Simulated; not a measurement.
# Al3B5Ru: from a guess to a relaxed structure, part 2 of 3

The task: take a trial cell of Al3B5Ru to zero force and stress.

DFT PBE, scalar-relativistic, plane waves, PAW.

### Step 3. A loose first relaxation

input.yaml: that of step 2 with these lines changed.

```diff
@@ -28 +28,6 @@
   eigenvalues: true
+relax:
+  adjacent_minimum: "off"
+  f_tol: 0.04
+  max_steps: 70
+  cell: { stress_tol: 0.4 }
```

Launch:

```bash
> dft run input.yaml --threads 1 --pin off --max-ram 2560MiB --backend cpu --events-out ev --progress --plain --runs-dir out
```

What it wrote:

```text
Warning: RAYON_NUM_THREADS=1 ignored (pool sized by the plan → 1); use --threads N
Engine: dft, aarch64-unknown-linux-gnu
Pseudopotentials: kind: paw
Pseudopotential: Al, paw, valence charge 3, recommended cutoff 420 eV (normal), Al.paw
Pseudopotential: B, paw, valence charge 3, recommended cutoff 420 eV (normal), B.paw
Pseudopotential: Ru, paw, valence charge 16, recommended cutoff 420 eV (normal), Ru.paw
Functional definition: PBE
  parameter kappa = 0.804
  parameter beta = 0.06672455060314922
  exchange = pbe_x(kappa = kappa, mu = beta*pi^2/3)
  correlation = pbe_c(beta = beta)
Crystal: 9 atoms, lattice volume = 91.784 Å³
Basis set: ecut = 420 eV, 1811 PW (Γ), exchange–correlation on 80×80×48 points (8 copies of the dense FFT grid, shifted against one another)
Bands: 29, of which v1, the nominal top of the filled ones, is band 20 counted from 1 (19 counted from 0)
Symmetry: 12 space group operations
Space group: P-62m (ITA 189), of the structure as read, at distance tolerance 4.5e-5 Å
k-points: 28 of 216 (time reversal used)
Non-local potential: Al, projectors of the file, l = 0: 2, l = 1: 2, l = 2: 1
Non-local potential: B, projectors of the file, l = 0: 2, l = 1: 2, l = 2: 1
Non-local potential: Ru, projectors of the file, l = 0: 3, l = 1: 2, l = 2: 2, l = 3: 1
PAW form: soft (Blöchl's): semilocal exchange-correlation on the pseudo side does not see the compensation charge
PAW one-centre angular grid: Al, 110 points (default); XC on 64 Gauss nodes
PAW one-centre angular grid: B, 110 points (default); XC on 64 Gauss nodes
PAW one-centre angular grid: Ru, 590 points (default); XC on 64 Gauss nodes
Initial density: superposition of atomic densities (neutral atoms: chi_scale 0, normalization atom), corrected by the library's trained network
Initial wavefunctions: pseudopotential atomic-orbital guess
Functional: x = pbe(κ = 0.804, μ = 0.2195149727645171), c = pbe(β = 0.06672455060314922)
SCF iter   1: F=—  HF=-8266.302746 eV  |F-HF|=—  |Δ(HF+E_count)|=         —  Δρ=9.80e-3  dr2=1.54e-1  ethr=1.77e-3  ⟨swp⟩=5.9  Hψ=3561  notcnv=0  defer=13
preconditioner: auto → Kerker (q_TF=auto, 2.376 Å⁻¹)  [metal: Δε(μ)=0.020 eV  Ē_g=8.604 eV  σ=0.100 eV  W_gap=0.11  n_scr=26 (ndim 8)  ℏωp=21.9 eV  f_vac=0.000  D(μ)=5.21/eV (n_scr^D=56)]
SCF iter   2: F=—  HF=-8266.282572 eV  |F-HF|=—  |Δ(HF+E_count)|=   2.02e-2  Δρ=5.11e-3  dr2=4.65e-2  ethr=3.85e-4  ⟨swp⟩=1.0  Hψ=1036  notcnv=0  defer=21
SCF iter   3: F=—  HF=-8266.274902 eV  |F-HF|=—  |Δ(HF+E_count)|=   7.67e-3  Δρ=6.46e-4  dr2=6.21e-4  ethr=1.16e-4  ⟨swp⟩=2.2  Hψ=919  notcnv=0  defer=21
SCF iter   4: F=—  HF=-8266.274781 eV  |F-HF|=—  |Δ(HF+E_count)|=   1.21e-4  Δρ=1.54e-4  dr2=1.93e-5  ethr=1.55e-6  ⟨swp⟩=2.1  Hψ=1227  notcnv=0  defer=21
SCF iter   5: F=—  HF=-8266.274827 eV  |F-HF|=—  |Δ(HF+E_count)|=   4.58e-5  Δρ=3.98e-5  dr2=1.84e-6  ethr=4.83e-8  ⟨swp⟩=2.6  Hψ=1237  notcnv=0  defer=21
SCF iter   6: F=-8266.274827 eV  HF=-8266.274827 eV  |F-HF|=7.49e-9  |Δ(HF+E_count)|=   2.70e-7  Δρ=6.67e-6  dr2=2.75e-8  ethr=2.50e-10  ⟨swp⟩=8.4  Hψ=4022  notcnv=0
SCF 1 converged in 6 iterations: F = -8266.274827 eV  dr2 = 2.75e-8
relax step   1: F+E_penalty+E_count = -8266.27482667 eV  Δ(F+E_penalty+E_count) = +0.000e0 eV  max|allowed force component| = 2.792e0 eV/Å  Δτ_max = 0.0000 Å  P = +1.360 GPa  Ω = 91.784 Å³  (6 SCF iters, dr2 threshold 1.00e-7 eV, accepted)
Crystal: 9 atoms, lattice volume = 87.176 Å³
Basis set: ecut = 420 eV, 1697 PW (Γ), exchange–correlation on 80×80×48 points (8 copies of the dense FFT grid, shifted against one another)
Initial density: handed on by an earlier stage of this run
Initial wavefunctions: those handed on with the density
SCF iter   1: F=—  HF=-8268.461041 eV  |F-HF|=—  |Δ(HF+E_count)|=         —  Δρ=3.02e-2  dr2=2.25e0  ethr=3.10e-3  ⟨swp⟩=7.9  Hψ=3834  notcnv=0  defer=16
preconditioner: auto → Kerker (q_TF=auto, 2.396 Å⁻¹)  [metal: Δε(μ)=0.034 eV  Ē_g=8.865 eV  σ=0.100 eV  W_gap=0.19  n_scr=26 (ndim 8)  ℏωp=22.5 eV  f_vac=0.000  D(μ)=4.27/eV (n_scr^D=44)]
SCF iter   2: F=—  HF=-8268.249065 eV  |F-HF|=—  |Δ(HF+E_count)|=   2.12e-1  Δρ=1.54e-2  dr2=6.70e-1  ethr=3.10e-3  ⟨swp⟩=1.2  Hψ=1054  notcnv=0  defer=23
SCF iter   3: F=—  HF=-8268.142643 eV  |F-HF|=—  |Δ(HF+E_count)|=   1.06e-1  Δρ=2.49e-3  dr2=2.22e-2  ethr=1.68e-3  ⟨swp⟩=2.2  Hψ=1038  notcnv=0  defer=57
SCF iter   4: F=—  HF=-8268.138368 eV  |F-HF|=—  |Δ(HF+E_count)|=   4.28e-3  Δρ=5.66e-4  dr2=2.12e-4  ethr=5.55e-5  ⟨swp⟩=2.1  Hψ=1211  notcnv=0  defer=76
SCF iter   5: F=—  HF=-8268.138364 eV  |F-HF|=—  |Δ(HF+E_count)|=   3.28e-6  Δρ=9.76e-5  dr2=1.50e-5  ethr=5.29e-7  ⟨swp⟩=2.0  Hψ=1276  notcnv=0  defer=76
SCF iter   6: F=-8268.138360 eV  HF=-8268.138360 eV  |F-HF|=4.25e-7  |Δ(HF+E_count)|=   4.04e-6  Δρ=2.36e-5  dr2=6.45e-7  ethr=2.25e-9  ⟨swp⟩=9.1  Hψ=4560  notcnv=0
SCF 2 converged in 6 iterations: F = -8268.138360 eV  dr2 = 6.45e-7
relax step   2: F+E_penalty+E_count = -8268.13835988 eV  Δ(F+E_penalty+E_count) = -1.864e0 eV  max|allowed force component| = 2.592e0 eV/Å  Δτ_max = 0.1382 Å  P = +0.463 GPa  Ω = 87.176 Å³  energy of the carried Pulay correction = +5.227e-3 eV  (6 SCF iters, dr2 threshold 9.00e-7 eV, accepted)
Crystal: 9 atoms, lattice volume = 84.886 Å³
Basis set: ecut = 420 eV, 1661 PW (Γ), exchange–correlation on 80×80×48 points (8 copies of the dense FFT grid, shifted against one another)
SCF iter   1: F=—  HF=-8269.848779 eV  |F-HF|=—  |Δ(HF+E_count)|=         —  Δρ=4.00e-2  dr2=3.40e0  ethr=3.10e-3  ⟨swp⟩=7.6  Hψ=4168  notcnv=0  defer=9
preconditioner: auto → Kerker (q_TF=auto, 2.407 Å⁻¹)  [metal: Δε(μ)=0.022 eV  Ē_g=9.099 eV  σ=0.100 eV  W_gap=0.12  n_scr=26 (ndim 8)  ℏωp=22.8 eV  f_vac=0.000  D(μ)=2.65/eV (n_scr^D=26)]
SCF iter   2: F=—  HF=-8269.541173 eV  |F-HF|=—  |Δ(HF+E_count)|=   3.08e-1  Δρ=1.99e-2  dr2=9.87e-1  ethr=3.10e-3  ⟨swp⟩=1.7  Hψ=1075  notcnv=0  defer=25
SCF iter   3: F=—  HF=-8269.389664 eV  |F-HF|=—  |Δ(HF+E_count)|=   1.52e-1  Δρ=3.17e-3  dr2=2.96e-2  ethr=2.47e-3  ⟨swp⟩=2.1  Hψ=943  notcnv=0  defer=37
SCF iter   4: F=—  HF=-8269.383838 eV  |F-HF|=—  |Δ(HF+E_count)|=   5.83e-3  Δρ=7.57e-4  dr2=5.94e-4  ethr=7.40e-5  ⟨swp⟩=1.4  Hψ=1048  notcnv=0  defer=76
SCF iter   5: F=—  HF=-8269.383781 eV  |F-HF|=—  |Δ(HF+E_count)|=   5.69e-5  Δρ=1.32e-4  dr2=1.15e-5  ethr=1.49e-6  ⟨swp⟩=2.3  Hψ=1089  notcnv=0  defer=76
SCF iter   6: F=-8269.383780 eV  HF=-8269.383780 eV  |F-HF|=2.02e-7  |Δ(HF+E_count)|=   1.66e-6  Δρ=2.51e-5  dr2=4.98e-7  ethr=2.25e-9  ⟨swp⟩=10.8  Hψ=4328  notcnv=0
SCF 3 converged in 6 iterations: F = -8269.383780 eV  dr2 = 4.98e-7
relax step   3: F+E_penalty+E_count = -8269.38377960 eV  Δ(F+E_penalty+E_count) = -1.245e0 eV  max|allowed force component| = 1.171e0 eV/Å  Δτ_max = 0.1940 Å  P = +0.996 GPa  Ω = 84.886 Å³  energy of the carried Pulay correction = +7.927e-3 eV  (6 SCF iters, dr2 threshold 9.00e-7 eV, accepted)
Crystal: 9 atoms, lattice volume = 84.534 Å³
Basis set: ecut = 420 eV, 1685 PW (Γ), exchange–correlation on 80×80×48 points (8 copies of the dense FFT grid, shifted against one another)
iter 1 solved again at ethr=9.30e-4 eV; its pass at ethr=3.10e-3 eV (dr2=3.72e-1 eV) is discarded
SCF iter   1: F=—  HF=-8269.710089 eV  |F-HF|=—  |Δ(HF+E_count)|=         —  Δρ=1.60e-2  dr2=3.84e-1  ethr=9.30e-4  ⟨swp⟩=1.5  Hψ=4614  notcnv=0
preconditioner: auto → Kerker (q_TF=auto, 2.408 Å⁻¹)  [metal: Δε(μ)=0.023 eV  Ē_g=9.192 eV  σ=0.100 eV  W_gap=0.13  n_scr=26 (ndim 8)  ℏωp=22.8 eV  f_vac=0.000  D(μ)=1.22/eV (n_scr^D=6)]
SCF iter   2: F=—  HF=-8269.657604 eV  |F-HF|=—  |Δ(HF+E_count)|=   5.25e-2  Δρ=9.09e-3  dr2=1.41e-1  ethr=9.30e-4  ⟨swp⟩=1.0  Hψ=812  notcnv=0
preconditioner: auto → Resta (q_TF=auto, 2.408 Å⁻¹)  ε∞=7.2  [insulator: Δε(μ)=0.105 eV  Ē_g=9.191 eV  σ=0.100 eV  W_gap=0.53  n_scr=26 (ndim 8)  ℏωp=22.8 eV  f_vac=0.000  D(μ)=1.34/eV (n_scr^D=6)  ε∞_Penn≈7.2]
SCF iter   3: F=—  HF=-8269.624450 eV  |F-HF|=—  |Δ(HF+E_count)|=   3.32e-2  Δρ=1.01e-3  dr2=2.20e-3  ethr=3.51e-4  ⟨swp⟩=2.8  Hψ=1300  notcnv=0
SCF iter   4: F=—  HF=-8269.624095 eV  |F-HF|=—  |Δ(HF+E_count)|=   3.55e-4  Δρ=2.80e-4  dr2=5.51e-5  ethr=5.51e-6  ⟨swp⟩=1.8  Hψ=1094  notcnv=0
SCF iter   5: F=—  HF=-8269.624091 eV  |F-HF|=—  |Δ(HF+E_count)|=   3.49e-6  Δρ=4.28e-5  dr2=1.84e-6  ethr=1.38e-7  ⟨swp⟩=2.4  Hψ=1289  notcnv=0
SCF iter   6: F=-8269.624091 eV  HF=-8269.624091 eV  |F-HF|=1.88e-8  |Δ(HF+E_count)|=   1.53e-7  Δρ=7.16e-6  dr2=4.09e-8  ethr=2.25e-9  ⟨swp⟩=7.2  Hψ=3614  notcnv=0
SCF 4 converged in 6 iterations: F = -8269.624091 eV  dr2 = 4.09e-8
relax step   4: F+E_penalty+E_count = -8269.62409109 eV  Δ(F+E_penalty+E_count) = -2.403e-1 eV  max|allowed force component| = 2.268e-1 eV/Å  Δτ_max = 0.1482 Å  P = +3.446 GPa  Ω = 84.534 Å³  energy of the carried Pulay correction = +8.347e-3 eV  (6 SCF iters, dr2 threshold 9.00e-7 eV, accepted)
Crystal: 9 atoms, lattice volume = 86.600 Å³
Basis set: ecut = 420 eV, 1703 PW (Γ), exchange–correlation on 80×80×48 points (8 copies of the dense FFT grid, shifted against one another)
iter 1 solved again at ethr=4.32e-4 eV; its pass at ethr=3.10e-3 eV (dr2=1.73e-1 eV) is discarded
SCF iter   1: F=—  HF=-8269.664509 eV  |F-HF|=—  |Δ(HF+E_count)|=         —  Δρ=8.94e-3  dr2=1.78e-1  ethr=4.32e-4  ⟨swp⟩=1.3  Hψ=4244  notcnv=0
preconditioner: auto → Kerker (q_TF=auto, 2.399 Å⁻¹)  [metal: Δε(μ)=0.021 eV  Ē_g=9.017 eV  σ=0.100 eV  W_gap=0.12  n_scr=26 (ndim 8)  ℏωp=22.6 eV  f_vac=0.000  D(μ)=2.94/eV (n_scr^D=26)]
SCF iter   2: F=—  HF=-8269.647989 eV  |F-HF|=—  |Δ(HF+E_count)|=   1.65e-2  Δρ=4.46e-3  dr2=5.17e-2  ethr=4.32e-4  ⟨swp⟩=1.0  Hψ=812  notcnv=0
SCF iter   3: F=—  HF=-8269.639968 eV  |F-HF|=—  |Δ(HF+E_count)|=   8.02e-3  Δρ=7.09e-4  dr2=1.52e-3  ethr=1.29e-4  ⟨swp⟩=1.1  Hψ=815  notcnv=0
SCF iter   4: F=—  HF=-8269.639735 eV  |F-HF|=—  |Δ(HF+E_count)|=   2.33e-4  Δρ=1.79e-4  dr2=2.58e-5  ethr=3.80e-6  ⟨swp⟩=2.5  Hψ=1183  notcnv=0
SCF iter   5: F=—  HF=-8269.639747 eV  |F-HF|=—  |Δ(HF+E_count)|=   1.18e-5  Δρ=4.45e-5  dr2=2.93e-6  ethr=6.46e-8  ⟨swp⟩=2.0  Hψ=1357  notcnv=0
SCF iter   6: F=-8269.639747 eV  HF=-8269.639747 eV  |F-HF|=3.49e-8  |Δ(HF+E_count)|=   3.28e-7  Δρ=8.34e-6  dr2=6.27e-8  ethr=2.25e-9  ⟨swp⟩=6.3  Hψ=3441  notcnv=0
SCF 5 converged in 6 iterations: F = -8269.639747 eV  dr2 = 6.27e-8
relax step   5: F+E_penalty+E_count = -8269.63974675 eV  Δ(F+E_penalty+E_count) = -1.566e-2 eV  max|allowed force component| = 5.421e-2 eV/Å  Δτ_max = 0.0195 Å  P = -1.602 GPa  Ω = 86.600 Å³  energy of the carried Pulay correction = +5.900e-3 eV  (6 SCF iters, dr2 threshold 9.00e-7 eV, accepted)
Crystal: 9 atoms, lattice volume = 85.866 Å³
iter 1 solved again at ethr=2.85e-5 eV; its pass at ethr=3.10e-3 eV (dr2=1.14e-2 eV) is discarded
SCF iter   1: F=—  HF=-8269.646264 eV  |F-HF|=—  |Δ(HF+E_count)|=         —  Δρ=2.31e-3  dr2=1.13e-2  ethr=2.85e-5  ⟨swp⟩=2.0  Hψ=4031  notcnv=0
preconditioner: auto → Resta (q_TF=auto, 2.402 Å⁻¹)  ε∞=7.2  [insulator: Δε(μ)=0.106 eV  Ē_g=9.077 eV  σ=0.100 eV  W_gap=0.55  n_scr=26 (ndim 8)  ℏωp=22.7 eV  f_vac=0.000  D(μ)=1.99/eV (n_scr^D=8)  ε∞_Penn≈7.2]
SCF iter   2: F=—  HF=-8269.645039 eV  |F-HF|=—  |Δ(HF+E_count)|=   1.22e-3  Δρ=1.09e-3  dr2=2.80e-3  ethr=2.83e-5  ⟨swp⟩=1.0  Hψ=812  notcnv=0
SCF iter   3: F=—  HF=-8269.644550 eV  |F-HF|=—  |Δ(HF+E_count)|=   4.89e-4  Δρ=1.42e-4  dr2=4.51e-5  ethr=6.99e-6  ⟨swp⟩=1.4  Hψ=899  notcnv=0
SCF iter   4: F=—  HF=-8269.644555 eV  |F-HF|=—  |Δ(HF+E_count)|=   4.73e-6  Δρ=3.04e-5  dr2=5.59e-7  ethr=1.13e-7  ⟨swp⟩=2.2  Hψ=1073  notcnv=0
iter 5 did not close the SCF: its close was put off for the readings that it lacked (scf_convergence_deferred on its scf_iter line)
SCF iter   5: F=-8269.644555 eV  HF=-8269.644555 eV  |F-HF|=1.07e-8  |Δ(HF+E_count)|=   5.92e-8  Δρ=5.47e-6  dr2=1.94e-8  ethr=1.40e-9  ⟨swp⟩=2.0  Hψ=1367  notcnv=0
SCF iter   6: F=-8269.644555 eV  HF=-8269.644555 eV  |F-HF|=1.09e-10  |Δ(HF+E_count)|=   4.15e-9  Δρ=8.45e-7  dr2=4.61e-10  ethr=4.84e-11  ⟨swp⟩=2.0  Hψ=2568  notcnv=0
SCF 6 converged in 6 iterations: F = -8269.644555 eV  dr2 = 4.61e-10
relax step   6: F+E_penalty+E_count = -8269.64455494 eV  Δ(F+E_penalty+E_count) = -4.808e-3 eV  max|allowed force component| = 2.132e-2 eV/Å  Δτ_max = 0.0032 Å  P = +0.116 GPa  Ω = 85.866 Å³  energy of the carried Pulay correction = +6.763e-3 eV  (6 SCF iters, dr2 threshold 9.00e-7 eV, accepted)
Initial wavefunctions: pseudopotential atomic-orbital guess (no wavefunctions were taken with the density)
iter 1 solved again at ethr=2.39e-7 eV; its pass at ethr=3.10e-3 eV (dr2=9.57e-5 eV) is discarded
SCF iter   1: F=—  HF=-8269.640302 eV  |F-HF|=—  |Δ(HF+E_count)|=         —  Δρ=1.55e-4  dr2=2.72e-6  ethr=2.39e-7  ⟨swp⟩=2.8  Hψ=5680  notcnv=0
preconditioner: auto → Resta (q_TF=auto, 2.402 Å⁻¹)  ε∞=7.2  [insulator: Δε(μ)=0.100 eV  Ē_g=9.078 eV  σ=0.100 eV  W_gap=0.52  n_scr=26 (ndim 8)  ℏωp=22.7 eV  f_vac=0.000  D(μ)=2.14/eV (n_scr^D=8)  ε∞_Penn≈7.2]
SCF iter   2: F=—  HF=-8269.640324 eV  |F-HF|=—  |Δ(HF+E_count)|=   2.22e-5  Δρ=7.97e-5  dr2=6.20e-7  ethr=6.79e-9  ⟨swp⟩=2.5  Hψ=1379  notcnv=0
SCF iter   3: F=—  HF=-8269.640327 eV  |F-HF|=—  |Δ(HF+E_count)|=   2.49e-6  Δρ=6.98e-6  dr2=7.93e-9  ethr=1.55e-9  ⟨swp⟩=2.0  Hψ=1358  notcnv=0
iter 4 did not close the SCF: its close was put off for the readings that it lacked (scf_convergence_deferred on its scf_iter line)
SCF iter   4: F=-8269.640327 eV  HF=-8269.640327 eV  |F-HF|=9.46e-11  |Δ(HF+E_count)|=   1.84e-8  Δρ=6.05e-7  dr2=2.33e-10  ethr=1.98e-11  ⟨swp⟩=2.6  Hψ=1391  notcnv=0
iter 5 did not close the SCF: its close was put off for the readings that it lacked (scf_convergence_deferred on its scf_iter line)
SCF iter   5: F=-8269.640327 eV  HF=-8269.640327 eV  |F-HF|=0.00e0  |Δ(HF+E_count)|=  7.28e-12  Δρ=8.93e-8  dr2=6.00e-12  ethr=1.00e-12  ⟨swp⟩=1.0  Hψ=812  notcnv=0
SCF iter   6: F=-8269.640327 eV  HF=-8269.640327 eV  |F-HF|=1.82e-12  |Δ(HF+E_count)|=  3.64e-12  Δρ=1.27e-8  dr2=1.18e-13  ethr=1.00e-12  ⟨swp⟩=1.9  Hψ=1984  notcnv=0
SCF 7 converged in 6 iterations: F = -8269.640327 eV  dr2 = 1.18e-13
relax step   7: F+E_penalty+E_count = -8269.64032695 eV  Δ(F+E_penalty+E_count) = +4.228e-3 eV  max|allowed force component| = 2.162e-2 eV/Å  Δτ_max = 0.0000 Å  P = +0.034 GPa  Ω = 85.866 Å³  stress off target by 5.40e-2 GPa  SCF on the basis re-selected at this cell (its energy is not comparable with the rows above)  (6 SCF iters)
basis re-selected at this cell: Δ(F+E_penalty+E_count) = +4.228e-3 eV, ΔP = -0.083 GPa vs the last step (what re-selecting the basis moved, of the pressure what is left beyond the Pulay correction that the steps carried, after the strain that the cell walked since its last selection, with what the two solves' SCF thresholds leave and, on support functions, any second-order correction that the steps lacked; it is no measure of the basis error at this ecutwfc). This SCF's stress stands 5.40e-2 GPa from its target on what of the cell is left free (relax.cell.stress_tol is 4.00e-1 GPa) and its largest allowed force component is 2.16e-2 eV/Å (relax.f_tol is 4.00e-2 eV/Å): within both
SCF converged after 6 iterations
Free energy (F): -8269.640327 eV
Harris-Foulkes:  -8269.640327 eV  (|F-HF|=1.82e-12)
Internal energy: -8269.629620 eV  (E = F + TS)
E sigma→0 (E₀):  -8269.634973 eV
Entropy (-TS):   -0.010707 eV (-1.190 meV/atom)
Fermi energy:    12.746266 eV
--- Per-component energies (eV) ---
  E_band       = -59.805271
  E_kinetic    = 836.648327
  E_local      = -2372.872017  (includes V_loc(G=0)·N_el)
  E_nonlocal   = 429.046767
  E_hartree    = 908.613112
  E_xc         = -475.094822
  E_vxc        = -523.238045  (∫ρ·V_xc dr)
  E_paw        = -5256.262597  (= ΣΔE_a)
  E_vpaw       = -246.616349  (= ΣTr[D̂ρ^β])
  E_aug_tail   = -0.000187  (compensation charges beyond the density's cutoff)
  E_ewald      = -2339.708203
  E_smearing   = -0.010707  (= −TS)
  E_closure    = 0.000000  (closes the sum)
  Σ components = -8269.640327   (vs F -8269.640327, Δ=0.00e0)
--- Forces (eV/Å), atoms counted from 1 ---
  atom   1  Al    -0.02162387    -0.00000000     0.00000000
  atom   2  Al     0.01081194    -0.01872682     0.00000000
  atom   3  Al     0.01081194     0.01872682     0.00000000
  atom   4  B      0.00615731     0.00000000     0.00000000
  atom   5  B     -0.00307866     0.00533239    -0.00000000
  atom   6  B     -0.00307866    -0.00533239     0.00000000
  atom   7  B     -0.00000000    -0.00000000    -0.00000000
  atom   8  B      0.00000000     0.00000000    -0.00000000
  atom   9  Ru     0.00000000     0.00000000     0.00000000
  max |Σ_I F_I| component: 7.20e-17 eV/Å
--- Stress (GPa, compression-positive) ---
        0.054042       0.000000       0.000000
        0.000000       0.054042       0.000000
        0.000000       0.000000      -0.006983
  P = ⅓ Tr σ = 0.0337 GPa (0.337 kbar)
--- Band table (eV; the first three rows and the last of 28) ---
  k-point 0: bands = ["-59.7535", "-29.8127", "-29.8127", "-29.7898", "-1.4944", "3.0718", "3.1268", "3.1268", "5.6503", "5.6503", "6.5966", "9.3140", "9.8023", "10.1266", "10.1266", "10.2023", "10.2023", "13.0402", "13.4135", "13.4135", "14.3083", "14.7318", "14.7318", "16.8597", "16.8597", "17.0356", "17.2701", "18.0068", "18.7789"]
  k-point 1: bands = ["-59.7522", "-29.8122", "-29.8103", "-29.8103", "-1.1505", "3.3759", "3.4188", "3.4188", "5.8012", "5.8012", "6.9844", "7.0770", "9.6964", "9.6964", "9.9620", "9.9620", "10.6036", "11.1071", "13.0963", "13.0963", "14.0326", "14.0326", "15.6503", "17.1443", "17.1443", "17.4000", "17.8471", "17.8471", "17.9927"]
  k-point 2: bands = ["-59.7495", "-29.8567", "-29.8056", "-29.8056", "-0.1612", "4.2130", "4.2130", "4.2467", "4.2661", "6.1180", "6.1180", "8.3079", "8.3103", "8.3103", "8.5357", "9.8336", "9.8336", "10.9652", "12.0722", "12.0722", "13.7443", "13.7443", "14.5526", "16.3895", "16.3895", "17.9930", "18.0802", "18.0802", "20.2332"]
  k-point 27: bands = ["-59.7482", "-29.8789", "-29.8036", "-29.8036", "1.9754", "1.9754", "4.0360", "4.2135", "4.2135", "5.9377", "7.1982", "7.1982", "8.9104", "9.1658", "9.1658", "9.4731", "9.4731", "10.1605", "11.7897", "11.7897", "12.1798", "14.4032", "15.6791", "15.6791", "16.8728", "17.5087", "17.9159", "17.9159", "18.7852"]
--- Relaxed structure (6 steps of the walk, 6 accepted, 1 SCFs on fresh bases) ---
  F+E_penalty+E_count = -8269.64032695 eV   max|allowed force component| = 2.162e-2 eV/Å   (the final SCF, on the basis selected at the relaxed cell)
  cell:  # Å, volume = 85.8658 Å³
    - [5.540461848250043, 0.0, 0.0]
    - [-2.7702309241250216, 4.798180709283021, 0.0]
    - [0.0, 0.0, 3.229963015792968]
  atoms:
    - { symbol: Al, position: [0.5731919586381458, 3.190240340359953e-19, 0.0] }
    - { symbol: Al, position: [5.551115123125783e-17, 0.5731919586381459, 0.0] }
    - { symbol: Al, position: [0.42680804136185424, 0.42680804136185413, 0.0] }
    - { symbol: B, position: [0.31539780836741754, 3.190240340359953e-19, 0.5000000000000001] }
    - { symbol: B, position: [-2.7755575615628914e-17, 0.31539780836741754, 0.5000000000000001] }
    - { symbol: B, position: [0.6846021916325824, 0.6846021916325825, 0.5000000000000001] }
    - { symbol: B, position: [0.33333333333333337, 0.6666666666666667, 0.5000000000000001] }
    - { symbol: B, position: [0.6666666666666666, 0.33333333333333337, 0.5000000000000001] }
    - { symbol: Ru, position: [-9.086937732250055e-20, 3.1902403403599514e-19, 0.0] }
```

Wall time 59 s (1 thread of Arm Neoverse V1, shared host); peak memory 0.36 GiB.

Relaxation path:

| step | energy from step 1 (eV/cell) | largest force component (eV/Å) | pressure (GPa) | volume (Å³) |
| --- | --- | --- | --- | --- |
| 1 | 0.0000 | 2.7923 | 1.36 | 91.78 |
| 2 | -1.8635 | 2.5915 | 0.46 | 87.18 |
| 3 | -3.1090 | 1.1710 | 1.00 | 84.89 |
| 4 | -3.3493 | 0.2268 | 3.45 | 84.53 |
| 5 | -3.3649 | 0.0542 | -1.60 | 86.60 |
| 6 | -3.3697 | 0.0213 | 0.12 | 85.87 |
| 7 | -3.3655 | 0.0216 | 0.03 | 85.87 |

Step 1 is the start. Step 7 repeats the geometry before it on a plane-wave basis chosen anew for that cell, so its energy need not be comparable with the rows above.

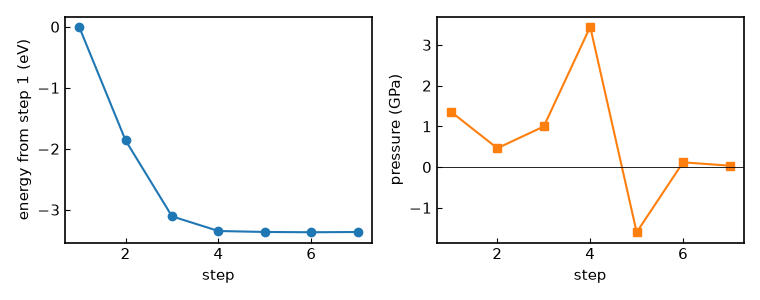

Energy and pressure along the relaxation.

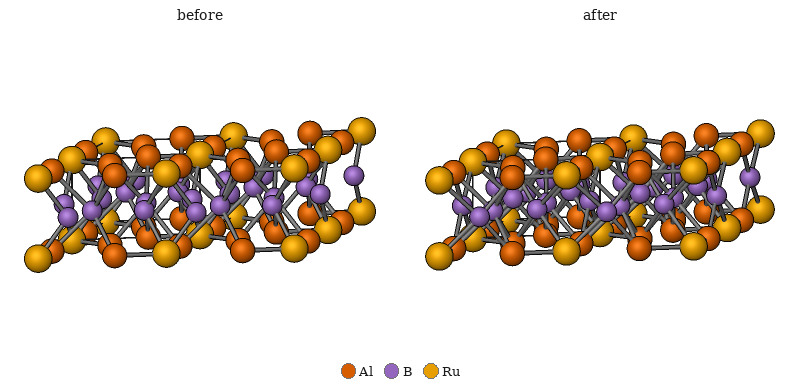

The structure before (left) and after (right) the relaxation, drawn at the same scale.

|  | before | after | change |
| --- | --- | --- | --- |
| a (Å) | 5.581 | 5.540 | -0.7 % |
| b (Å) | 5.581 | 5.540 | -0.7 % |
| c (Å) | 3.402 | 3.230 | -5.1 % |
| volume (Å³/atom) | 10.20 | 9.54 | -6.4 % |
| shortest distance (Å) | 2.141 | 1.898 | -11.3 % |
| space group (0.01 Å) | P-62m | P-62m | same |

The run keeps the 12 symmetry operations of the start, so it could not have lowered the symmetry.

[end of part 2 of 3]
